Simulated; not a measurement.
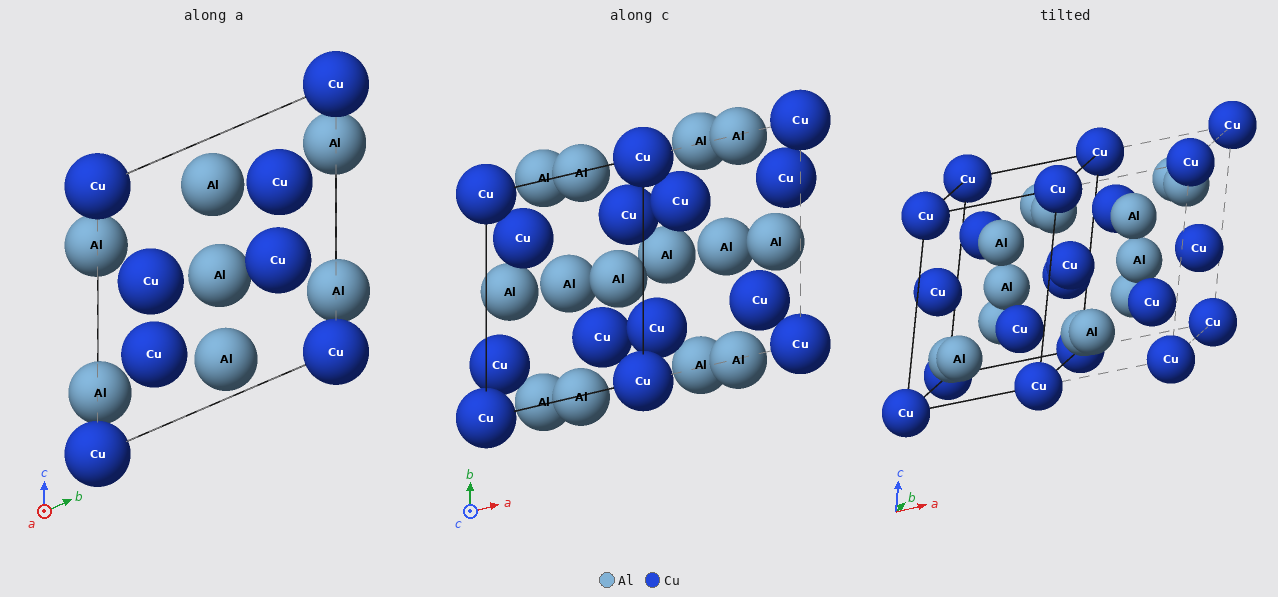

The crystal in a spheres-only representation, seen along the a axis, along the c axis and slightly off an axis. One unit cell is drawn solid; the view covers 2×1×1 cells. Cell: a = 4.185 Å, b = 6.204 Å, c = 6.343 Å, α = 62.86°, β = 72.03°, γ = 70.44°.

The solid is AlCu. The structure is triclinic, space group P1. Cell content 5 Al, 5 Cu; Z = 5.

The cell started as a structure listed in the Materials Project. The cell was then strained or its atoms displaced on purpose. It went into a calculation with the program.

At this level of theory the run's own cell isn't at rest (compressed, at 6 GPa and forces up to 1.9 eV/Å), so its distances can differ from those at equilibrium, the more so the softer the solid.

Timing: the PBE single point behind this (10 atoms in its input) took 2.8 min on 2 threads of Arm Neoverse V2, with a peak memory of 1.9 GiB. The host was shared, and the program was a development build.
